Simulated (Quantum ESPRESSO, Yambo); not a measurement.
A series of runs on MgO (Periclase).

The database entry behind the starting cell differs from later determinations by our own check (about 0.1 % long), so it need not match the best structure at ambient conditions.

```xyz
2
Lattice="0.0000 2.1085 2.1085 2.1085 0.0000 2.1085 2.1085 2.1085 0.0000" Properties=species:S:1:pos:R:3 pbc="T T T"
Mg    0.0000    0.0000    0.0000
O     2.1085    2.1085    2.1085
```

The cell and positions come from the Crystallography Open Database and are kept as given unless a step says otherwise.

G0W0 on PBE (4×4×4 mesh, Godby-Needs plasmon pole) with the screening cutoff raised and the other setting held. Program: Yambo 5.3.0.

```
                            run  1000 × cutoff^(−3/2) (eV^(−3/2))  G0W0 gap (eV)
63 bands, screening to 442.2 eV                            0.1075          6.929
63 bands, screening to 353.7 eV                            0.1503          6.927
63 bands, screening to 285.7 eV                            0.2071          6.924
 63 bands, screening to 88.4 eV                             1.203          6.763
```

Question: Fit the values against 1000 × cutoff^(−3/2) by a straight line and predict the withheld run, 63 bands, screening to 142.9 eV (1000 × cutoff^(−3/2) = 0.5854). How good is the prediction?

Least squares: the means are x = 0.417 and y = 6.885 eV; Σ(x − x̄)(y − ȳ) = -0.1288 and Σ(x − x̄)² = 0.829, so the slope is -0.1554.

G0W0: 6.950 −0.1554 x eV, with an r.m.s. residual of 0.004 eV. It predicts 6.859 eV; the run gave 6.879 eV, a miss of +0.020 eV, 12 % of the range of the series. The form holds roughly.

With all rows in place the slope between neighbours lies between -0.1889 and -0.04356, so the series is no line and its intercept is not to be trusted; the two rows nearest to it give 6.933 eV.

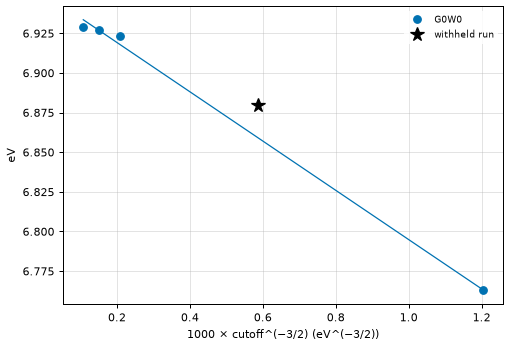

The fit and the withheld run.

Bands and cutoff are coupled, so one setting never gives the basis limit.

Limits: not at the basis limit; coarse k mesh.

Wall times in the study that this comes from, which may hold more runs than are used here (PBE, MgO, 2 atoms, cutoff 76 Ry), all on 4 MPI ranks of Arm Neoverse V1, shared host:

| program | run | k-mesh | bands | wall time |
| --- | --- | --- | --- | --- |
| Quantum ESPRESSO's pw.x | SCF | 8×8×8 | – | 2.2 s |
| Quantum ESPRESSO's pw.x | states at fixed density | 4×4×4 | 229 | 7.3 s |

Each time is that of one step. Some steps read the files of earlier runs, which need not all be listed here.

[Paths, hosts, dates, memory and timing lines, banners, echoed tables and standing remarks are left out of the program output.]

[Logs are printed without paths, hosts, clocks, repeated set-up lines and the standing remarks that a program may print on its own settings, such as how far it seeks lower states.]

[Runs of the session that timed out or met a known fault of the program may be left out.]

[Hosts, paths, dates, database ids (printed as entryN), source tags and the programs' standing remarks are cut or masked in the printed files.]

[This study's Quantum ESPRESSO runs used version 7.5.]
